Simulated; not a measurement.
Single-point calculation of Ti

Ti (slab, 12 atoms in the cell), computed with DFT PBE, scalar-relativistic, plane waves, PAW, PAW set soft_1, no spin polarisation.

The structure derives from a Materials Project entry. Figures and captions count atoms from 1; the log counts them from 0 in places.

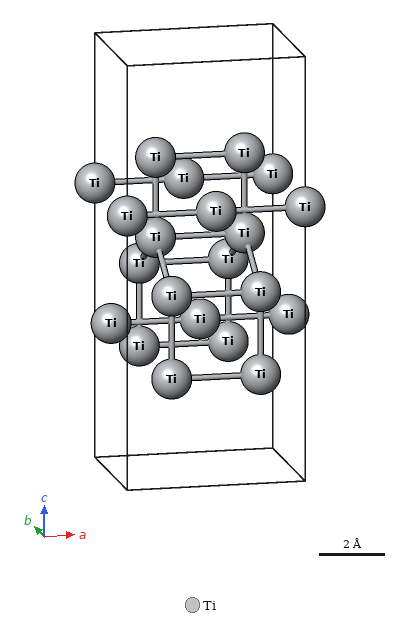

Fig. 1: The structure (ball-and-stick view of the cell of the calculation, with the vacuum cut short, seen slightly off an axis). An atom can appear more than once, as a periodic image.

**Key numbers**

| quantity | value |
| --- | --- |
| outcome | converged |
| electrons treated | 144 |
| free energy | −29988.8637 eV |
| work function, top face | 3.43 eV |
| work function, bottom face | 3.38 eV |
| Fermi energy | 2.349 eV |
| gap on the k-point mesh | none (metallic) |
| work function (upper face) | 3.43 eV |
| largest force (length of the vector) | 0.365 eV/Å |
| hardware | 2 threads of AMD EPYC (Zen 5), 32 GiB of memory available, shared host |
| wall time | 15 s (CPU time 29 s) |
| peak memory | 1.2 GiB |

**Input file**
```yaml
crystal:
  lattice:
    - [5.6639455704, 0.0, 0.0]
    - [0.0, 4.5793473399, 0.0]
    - [0.0, 0.0, 23.550693191]
  atoms:
    - { symbol: Ti, position: [0.25, 0.0, 0.1698463806] }
    - { symbol: Ti, position: [0.75, 0.0, 0.1698463806] }
    - { symbol: Ti, position: [0.0, 0.5, 0.2259782193] }
    - { symbol: Ti, position: [0.5, 0.5, 0.2259782193] }
    - { symbol: Ti, position: [0.25, 0.0, 0.2821100579] }
    - { symbol: Ti, position: [0.75, 0.0, 0.2821100579] }
    - { symbol: Ti, position: [0.25, 0.5, 0.3394879827] }
    - { symbol: Ti, position: [0.75, 0.5, 0.3394879827] }
    - { symbol: Ti, position: [0.0, 0.0, 0.3940140061] }
    - { symbol: Ti, position: [0.5, 0.0, 0.3940140061] }
    - { symbol: Ti, position: [0.25, 0.5, 0.4479992629] }
    - { symbol: Ti, position: [0.75, 0.5, 0.4479992629] }
basis:
  ecutwfc: 420
kpoints:
  mp_grid: { grid: [5, 6, 1] }
hamiltonian:
  xc: pbe
  pseudopotentials: { kind: paw, paw: { folder: soft_1 } }
scf:
  occupations: { method: gaussian, width: 0.1 }
output:
  forces: true
  eigenvalues: true
efield:
  axis: 3
  dipole_correction: true
  ramp_width: 0.04
```

Launched with:
```bash
dft run input.yaml --threads 2 --pin off --max-ram 6144MiB --backend cpu --events-out ev --progress --plain --runs-dir out
```

**The program's output**
```
Engine: dft, x86_64-unknown-linux-gnu
Pseudopotentials: kind: paw
Pseudopotential: Ti, paw, valence charge 12, recommended cutoff 420 eV (normal), [file]
Functional definition: PBE
  parameter kappa = 0.804
  parameter beta = 0.06672455060314922
  exchange = pbe_x(kappa = kappa, mu = beta*pi^2/3)
  correlation = pbe_c(beta = beta)
Crystal: 12 atoms, lattice volume = 610.838 Å³
Basis set: ecut = 420 eV, 11971 PW (Γ), exchange–correlation on 80×64×320 points (8 copies of the dense FFT grid, shifted against one another)
Bands: 87, of which v1, the nominal top of the filled ones, is band 72 counted from 1 (71 counted from 0)
Symmetry: 8 space group operations
Space group: Pmm2 (ITA 25), of the structure as read, at distance tolerance 8.5e-5 Å
k-points: 12 of 30
Non-local potential: Ti, projectors of the file, l = 0: 3, l = 1: 2, l = 2: 3, l = 3: 1
PAW form: soft (Blöchl's): semilocal exchange-correlation on the pseudo side does not see the compensation charge
PAW one-centre angular grid: Ti, 590 points (default); XC on 64 Gauss nodes
Initial density: superposition of atomic densities (neutral atoms: chi_scale 0, normalization atom)
Initial wavefunctions: pseudopotential atomic-orbital guess
Functional: x = pbe(κ = 0.804, μ = 0.2195149727645171), c = pbe(β = 0.06672455060314922)
SCF iter   1: F=—  HF=-30001.169952 eV  |F-HF|=—  |Δ(HF+E_count)|=         —  Δρ=5.51e-2  dr2=1.78e2  ethr=3.10e-3  p=0.000 e·Å  D=5.07e-7 V/Å  ΔV_dip=-0.00 eV  dr2_dipole=8.43e-1  V_vac-E_F(+/−)=7.95/7.95 eV  ⟨swp⟩=9.4  Hψ=4732  notcnv=0
efield: sawtooth ramp at fractional position 0.7889 (placed from the atoms, in the widest stretch of the axis that holds none; the zero of the levels goes with the place), width 0.0400; the density the first Hamiltonian is built on has a dipole p = 0.000 e·Å; the dipole correction subtracts the counter field D = 5.07e-7 V/Å, which shifts the + side's vacuum level by -0.00 eV against the − side's; the planar-averaged density in the ramp window peaks in size at 6.7e-7 e/Å³
preconditioner: auto → LDOS  [metal: Δε(μ)=0.005 eV  Ē_g=2.587 eV  σ=0.100 eV  W_gap=0.03  n_scr=104 (ndim 8)  ℏωp=10.4 eV  f_vac=0.553  D(μ)=19.60/eV (n_scr^D=148)  β→1.0]
SCF iter   2: F=—  HF=-29994.968888 eV  |F-HF|=—  |Δ(HF+E_count)|=    6.20e0  Δρ=5.31e-2  dr2=1.81e2  ethr=3.10e-3  p=0.119 e·Å  D=3.52e-2 V/Å  ΔV_dip=-0.83 eV  dr2_dipole=9.92e0  V_vac-E_F(+/−)=0.52/1.36 eV  ⟨swp⟩=12.9  Hψ=6434  notcnv=2  defer=32
SCF iter   3: F=—  HF=-29988.852677 eV  |F-HF|=—  |Δ(HF+E_count)|=    6.12e0  Δρ=1.32e-2  dr2=2.13e0  ethr=3.10e-3  p=0.065 e·Å  D=1.92e-2 V/Å  ΔV_dip=-0.45 eV  dr2_dipole=1.64e-1  V_vac-E_F(+/−)=3.60/4.04 eV  ⟨swp⟩=7.8  Hψ=3011  notcnv=0  defer=36
SCF iter   4: F=—  HF=-29988.832672 eV  |F-HF|=—  |Δ(HF+E_count)|=   2.00e-2  Δρ=4.59e-3  dr2=9.74e-2  ethr=1.48e-3  p=0.011 e·Å  D=3.26e-3 V/Å  ΔV_dip=-0.08 eV  dr2_dipole=3.12e-3  V_vac-E_F(+/−)=3.40/3.48 eV  ⟨swp⟩=4.9  Hψ=1745  notcnv=0  defer=35
SCF iter   5: F=—  HF=-29988.851107 eV  |F-HF|=—  |Δ(HF+E_count)|=   1.84e-2  Δρ=1.93e-3  dr2=3.04e-2  ethr=6.76e-5  p=0.003 e·Å  D=8.26e-4 V/Å  ΔV_dip=-0.02 eV  dr2_dipole=6.47e-6  V_vac-E_F(+/−)=3.37/3.39 eV  ⟨swp⟩=3.7  Hψ=2209  notcnv=0  defer=33
SCF iter   6: F=—  HF=-29988.861664 eV  |F-HF|=—  |Δ(HF+E_count)|=   1.06e-2  Δρ=8.36e-4  dr2=6.15e-3  ethr=2.11e-5  p=-0.001 e·Å  D=-1.56e-4 V/Å  ΔV_dip=0.00 eV  dr2_dipole=1.36e-5  V_vac-E_F(+/−)=3.40/3.40 eV  ⟨swp⟩=2.0  Hψ=1295  notcnv=0  defer=33
SCF iter   7: F=—  HF=-29988.863508 eV  |F-HF|=—  |Δ(HF+E_count)|=   1.84e-3  Δρ=2.93e-4  dr2=1.81e-3  ethr=4.27e-6  p=-0.006 e·Å  D=-1.72e-3 V/Å  ΔV_dip=0.04 eV  dr2_dipole=1.51e-5  V_vac-E_F(+/−)=3.45/3.41 eV  ⟨swp⟩=2.2  Hψ=1252  notcnv=0  defer=33
SCF iter   8: F=—  HF=-29988.863651 eV  |F-HF|=—  |Δ(HF+E_count)|=   1.43e-4  Δρ=1.47e-4  dr2=7.12e-4  ethr=1.26e-6  p=-0.008 e·Å  D=-2.41e-3 V/Å  ΔV_dip=0.06 eV  dr2_dipole=2.66e-5  V_vac-E_F(+/−)=3.45/3.40 eV  ⟨swp⟩=2.0  Hψ=1092  notcnv=0  defer=33
SCF iter   9: F=—  HF=-29988.863671 eV  |F-HF|=—  |Δ(HF+E_count)|=   2.00e-5  Δρ=4.59e-5  dr2=7.10e-5  ethr=4.94e-7  p=-0.009 e·Å  D=-2.55e-3 V/Å  ΔV_dip=0.06 eV  dr2_dipole=1.18e-5  V_vac-E_F(+/−)=3.45/3.39 eV  ⟨swp⟩=2.2  Hψ=1235  notcnv=0  defer=33
SCF iter  10: F=—  HF=-29988.863664 eV  |F-HF|=—  |Δ(HF+E_count)|=   6.91e-6  Δρ=2.00e-5  dr2=6.30e-6  ethr=4.93e-8  p=-0.008 e·Å  D=-2.39e-3 V/Å  ΔV_dip=0.06 eV  dr2_dipole=3.41e-7  V_vac-E_F(+/−)=3.44/3.38 eV  ⟨swp⟩=2.8  Hψ=1338  notcnv=0  defer=33
SCF iter  11: F=—  HF=-29988.863665 eV  |F-HF|=—  |Δ(HF+E_count)|=   1.32e-6  Δρ=8.91e-6  dr2=6.80e-7  ethr=4.37e-9  p=-0.008 e·Å  D=-2.27e-3 V/Å  ΔV_dip=0.05 eV  dr2_dipole=1.46e-9  V_vac-E_F(+/−)=3.44/3.38 eV  ⟨swp⟩=2.7  Hψ=1403  notcnv=0  defer=33
SCF iter  12: F=-29988.863665 eV  HF=-29988.863665 eV  |F-HF|=1.58e-8  |Δ(HF+E_count)|=   1.55e-7  Δρ=3.29e-6  dr2=8.97e-8  ethr=6.94e-11  p=-0.008 e·Å  D=-2.26e-3 V/Å  ΔV_dip=0.05 eV  dr2_dipole=1.86e-10  V_vac-E_F(+/−)=3.43/3.38 eV  ⟨swp⟩=22.8  Hψ=6517  notcnv=0
SCF 1 converged in 12 iterations: F = -29988.863665 eV  dr2 = 8.97e-8
  greatest PAW one-centre occupation: 0.999 electrons in one spin orbital (limit 2), on the Ti atom at site 3 (counted from 0), in its partial waves of l = 0
```

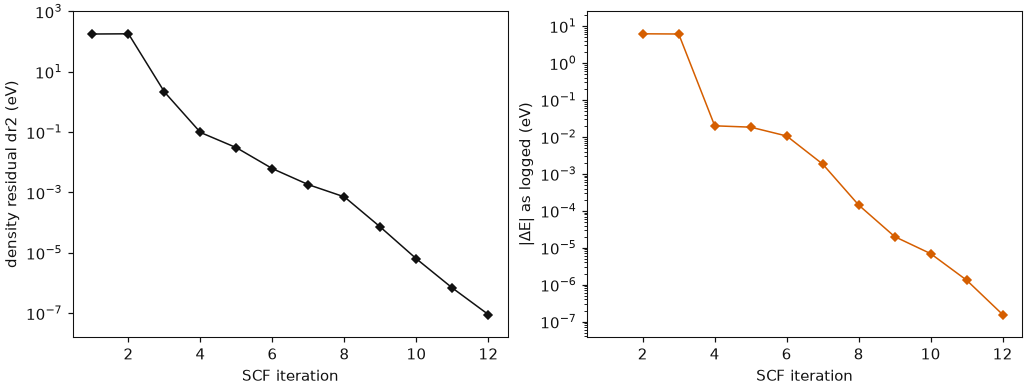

Fig. 2: Convergence of the self-consistent field: density residual dr2 and size of the energy change against the SCF iteration. The residual falls almost steadily, with no more than small rises.

```
SCF converged after 12 iterations
Free energy (F): -29988.863665 eV
Harris-Foulkes:  -29988.863665 eV  (|F-HF|=1.58e-8)
Internal energy: -29988.768355 eV  (E = F + TS)
E sigma→0 (E₀):  -29988.816010 eV
Entropy (-TS):   -0.095310 eV (-7.943 meV/atom)
Fermi energy:    2.349209 eV
Dipole field:    D = -0.002246 V/Å  (p = -0.007583 e·Å, saw-weighted, corrected)
Work function:   Φ+ = 3.4342 eV   Φ− = 3.3813 eV
Levels:          The Fermi level and band energies are counted from a zero that moves with the ramp; work functions are not
--- Per-component energies (eV) ---
  E_band       = -3467.271196
  E_kinetic    = 3365.809394
  E_local      = -136818.900324  (includes V_loc(G=0)·N_el)
  E_nonlocal   = 731.041474
  E_hartree    = 66538.923362
  E_xc         = -1384.477856
  E_vxc        = -1732.603545  (∫ρ·V_xc dr)
  E_paw        = -12508.274102  (= ΣΔE_a)
  E_vpaw       = -2090.437146  (= ΣTr[D̂ρ^β])
  E_aug_tail   = -0.000944  (compensation charges beyond the density's cutoff)
  E_efield     = 0.000009  (sawtooth field / dipole correction)
  E_vefield    = 0.007507  (∫n·V_field dr)
  E_ewald      = 50087.110633
  E_smearing   = -0.095310  (= −TS)
  E_closure    = -0.000000  (closes the sum)
  Σ components = -29988.863665   (vs F -29988.863665, Δ=0.00e0)
--- Forces (eV/Å), atoms counted from 1 ---
  atom   1  Ti     0.00000000     0.00000000     0.36539227
  atom   2  Ti     0.00000000     0.00000000     0.36539227
  atom   3  Ti    -0.00000000    -0.00000000    -0.00667165
  atom   4  Ti    -0.00000000     0.00000000    -0.00667165
  atom   5  Ti     0.00000000     0.00000000    -0.33200800
  atom   6  Ti     0.00000000    -0.00000000    -0.33200800
  atom   7  Ti     0.00000000     0.00000000    -0.01779536
  atom   8  Ti     0.00000000     0.00000000    -0.01779536
  atom   9  Ti     0.00000000    -0.00000000    -0.00829549
  atom  10  Ti     0.00000000     0.00000000    -0.00829549
  atom  11  Ti     0.00000000     0.00000000    -0.00062061
  atom  12  Ti     0.00000000     0.00000000    -0.00062061
  max |Σ_I F_I| component: 2.30e-6 eV/Å
--- Band table (eV; the first three rows and the last of 12) ---
  k-point 0: bands = ["-54.5861", "-54.5413", "-54.5245", "-54.4762", "-54.4595", "-54.4240", "-54.4096", "-54.3767", "-54.2046", "-54.1545", "-54.0879", "-54.0349", "-31.0969", "-31.0761", "-31.0695", "-31.0527", "-30.9662", "-30.9327", "-30.9143", "-30.9029", "-30.8594", "-30.8331", "-30.8267", "-30.7773", "-30.7621", "-30.7393", "-30.7335", "-30.7256", "-30.6641", "-30.6606", "-30.6572", "-30.6291", "-30.6191", "-30.6109", "-30.5620", "-30.5159", "-30.5070", "-30.4816", "-30.4246", "-30.3926", "-30.3886", "-30.3513", "-30.2584", "-30.2281", "-30.2000", "-30.1886", "-30.1374", "-30.1282", "-3.2196", "-1.9780", "-0.4246", "0.0190", "0.0832", "0.1484", "0.2539", "0.4701", "0.5173", "0.8157", "0.8341", "0.9293", "0.9297", "1.0332", "1.4795", "1.5130", "1.5784", "1.6274", "1.6567", "1.6950", "1.7395", "2.0124", "2.1869", "2.3173", "2.4158", "2.4394", "2.4741", "2.6316", "2.6699", "2.6950", "2.8121", "3.0022", "3.0536", "3.1543", "3.2387", "3.4241", "3.4735", "3.5186", "3.6626"]
  k-point 1: bands = ["-54.5843", "-54.5388", "-54.5245", "-54.4762", "-54.4606", "-54.4258", "-54.4096", "-54.3767", "-54.1991", "-54.1480", "-54.0950", "-54.0415", "-31.1093", "-31.0889", "-31.0702", "-31.0476", "-30.9405", "-30.9322", "-30.9135", "-30.8956", "-30.8928", "-30.8706", "-30.8251", "-30.8197", "-30.7527", "-30.7407", "-30.7054", "-30.6813", "-30.6702", "-30.6649", "-30.6292", "-30.6285", "-30.6058", "-30.5837", "-30.5591", "-30.5363", "-30.5013", "-30.4755", "-30.4283", "-30.3974", "-30.3955", "-30.3749", "-30.2568", "-30.2191", "-30.1979", "-30.1938", "-30.1495", "-30.1220", "-2.9891", "-1.7961", "-0.3558", "-0.0156", "-0.0141", "0.1587", "0.3754", "0.4773", "0.6624", "0.6696", "0.7296", "0.8015", "0.9520", "1.1852", "1.3929", "1.5911", "1.6141", "1.6632", "1.6893", "1.7345", "1.9261", "1.9507", "2.0903", "2.2369", "2.5109", "2.6338", "2.6575", "2.6930", "2.7256", "2.7296", "2.8611", "2.9952", "3.1459", "3.1807", "3.3038", "3.5116", "3.5826", "3.6094", "3.6750"]
  k-point 2: bands = ["-54.5807", "-54.5336", "-54.5244", "-54.4761", "-54.4628", "-54.4296", "-54.4096", "-54.3766", "-54.1850", "-54.1319", "-54.1123", "-54.0580", "-31.1271", "-31.1130", "-31.0637", "-31.0364", "-30.9588", "-30.9420", "-30.9372", "-30.9217", "-30.8934", "-30.8591", "-30.8212", "-30.8009", "-30.7469", "-30.7284", "-30.7069", "-30.6793", "-30.6740", "-30.6559", "-30.6296", "-30.6111", "-30.5597", "-30.5573", "-30.5375", "-30.5305", "-30.4874", "-30.4593", "-30.4385", "-30.4298", "-30.4271", "-30.4108", "-30.2517", "-30.2065", "-30.2058", "-30.1838", "-30.1646", "-30.1231", "-2.3356", "-1.2880", "-0.4691", "-0.1964", "-0.0103", "0.1257", "0.2583", "0.2777", "0.3810", "0.6968", "0.7695", "1.0176", "1.2640", "1.2807", "1.4554", "1.5218", "1.7231", "1.7441", "1.7758", "1.8283", "1.9832", "2.0865", "2.2349", "2.2812", "2.5940", "2.6887", "2.7308", "2.8211", "2.8524", "2.9022", "2.9842", "3.0189", "3.0294", "3.0346", "3.4796", "3.5134", "3.5837", "3.6292", "3.6619"]
  k-point 11: bands = ["-54.5601", "-54.5433", "-54.5120", "-54.4951", "-54.4453", "-54.4285", "-54.4128", "-54.3958", "-54.1556", "-54.1389", "-54.1058", "-54.0889", "-31.1000", "-31.0974", "-31.0733", "-31.0692", "-30.8721", "-30.8651", "-30.8477", "-30.8292", "-30.8286", "-30.8099", "-30.7664", "-30.7572", "-30.7530", "-30.7456", "-30.7299", "-30.7014", "-30.6583", "-30.6523", "-30.6124", "-30.6044", "-30.5914", "-30.5911", "-30.5584", "-30.5510", "-30.4888", "-30.4830", "-30.4777", "-30.4704", "-30.4592", "-30.4575", "-30.3872", "-30.3546", "-30.1902", "-30.1794", "-30.1558", "-30.1457", "-0.7493", "-0.7422", "-0.2321", "-0.2224", "0.0397", "0.0645", "0.4016", "0.4159", "0.6930", "0.7051", "1.0843", "1.0957", "1.6513", "1.7121", "1.7808", "1.8105", "1.8446", "1.8655", "1.9885", "2.0367", "2.2143", "2.2427", "2.2812", "2.2958", "2.2962", "2.3157", "2.3729", "2.3960", "2.5865", "2.6176", "2.7873", "2.8043", "2.8789", "2.8904", "2.9144", "2.9608", "3.0252", "3.0621", "3.0740"]
```

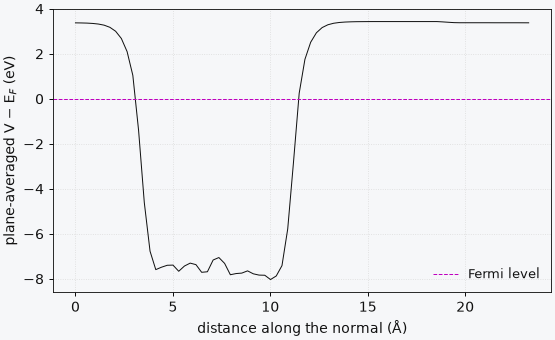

Fig. 3: Plane average of the electrostatic potential energy of an electron across the cell, from the Fermi level. The vacuum level lies 3.43 eV above the Fermi level on the upper side and 3.38 eV on the lower.

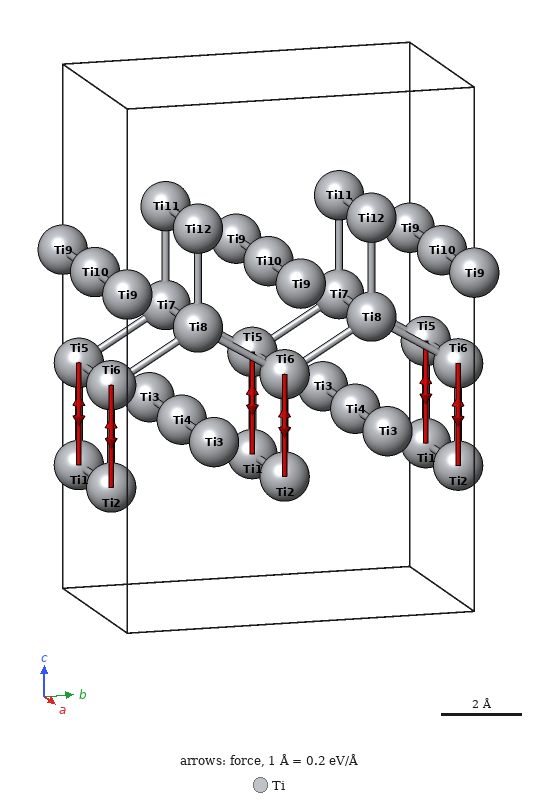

Fig. 4: Forces on the atoms as red arrows (ball-and-stick view of the 1 × 2 repeat of the cell, with the vacuum cut short, seen slightly off an axis; atoms are numbered from 1 in the order of the input); the smallest are left out. The largest act on Ti1, Ti2 (0.37 eV/Å); Ti5, Ti6 (0.33 eV/Å). The geometry is not a stationary point of this energy.
